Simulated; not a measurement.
## Electronic structure of LaTiO3 in real space

```
CELL_PARAMETERS angstrom
3.95424 0.00000 0.00000
0.00000 3.95424 0.00000
0.00000 0.00000 3.95424
ATOMIC_POSITIONS crystal
La 0.00000 0.00000 0.00000
Ti 0.50000 0.50000 0.50000
O 0.50000 0.50000 0.00000
O 0.00000 0.50000 0.50000
O 0.50000 0.00000 0.50000
```

Space group Pm-3m; a structure generated by program, which may or may not match a known phase; computed pressure about 7 GPa in this cell; Hubbard U of 4 eV on Ti d only; the program warned that a lower state may break the symmetry and the state left the space group; spin-polarised.

The calculation used DFT PBE+U, scalar-relativistic, plane waves, PAW.

In a PAW calculation such maps are meaningful between the atoms, not at the nuclei.

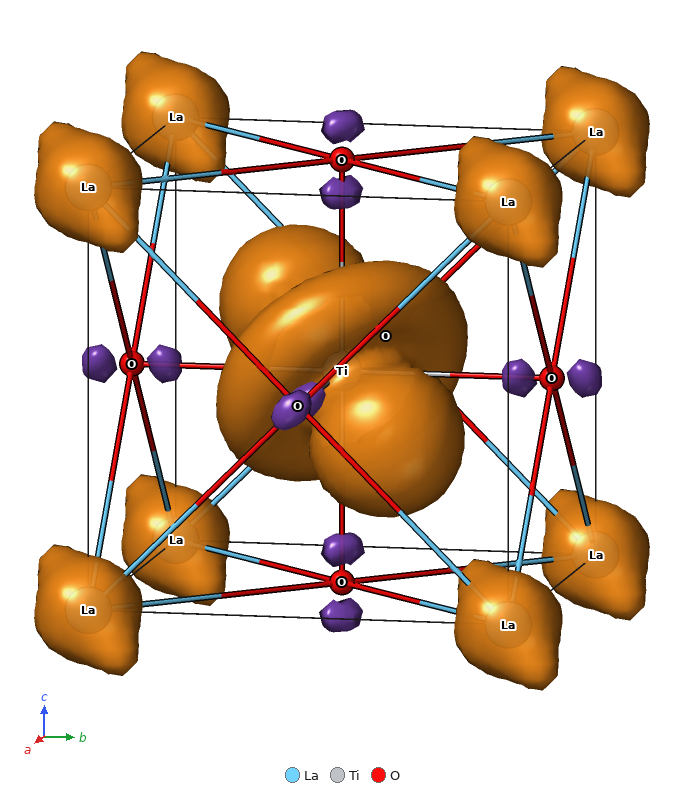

Figure 1. Isosurfaces of the spin density at +0.02 (orange) and −0.02 e/Å³ (purple), seen slightly off an axis. Sticks mark near contacts.

### Describe the spin distribution.

The spin density sits on Ti: +0.6 μB in one cell of 5 atoms, with smaller moments on La (up to +0.06 μB): parallel moments, as they must be, since the calculation's own cell holds one magnetic site. The cell of the calculation (5 atoms) carries 1.0 μB of net spin moment.

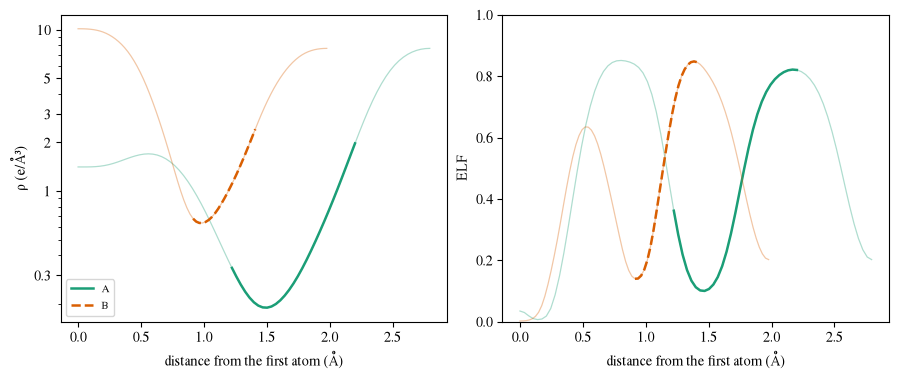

Figure 2. Valence electron density and electron localisation function along straight lines between neighbouring atoms. Thin, pale parts lie inside the atomic spheres.

### Which curve belongs to which contact (La–O and Ti–O)? The first atom named is at distance zero.

Curve A: La–O (2.80 Å): ρ at the midpoint is about 0.2 e/Å³; the ELF is about 0.10 at the midpoint; no shared electron pair shows on this line. Curve B: Ti–O (1.98 Å): ρ is about 0.63 e/Å³ halfway; the ELF peaks at about 0.85 in the valence shell of O, 0.6 Å from its nucleus, and is about 0.15 at the midpoint (no shared electron pair shows on this line).

### Which way does charge flow, and how much by Bader's partition?

Electrons move from La and Ti towards O. Bader charges: La +2.03, Ti +2.06 and O −1.36 e.

### Does the calculation make it a metal, or give it a gap?

It is metallic or semimetallic at this level of theory: no gap opens; semilocal functionals without U, or without the true magnetic order, often close the gap of such compounds.

The PBE+U single point behind this (5 atoms in its input) took 4.4 min (wall time) on one thread of AMD EPYC 9R45 (Zen 5), with a peak memory of 2.1 GiB. The command was `dft run input.yaml --threads 1 --pin off --max-ram 2560MiB --backend cpu --events-out ev --progress --plain --runs-dir out`. The host was shared with other jobs. The program was a development build.
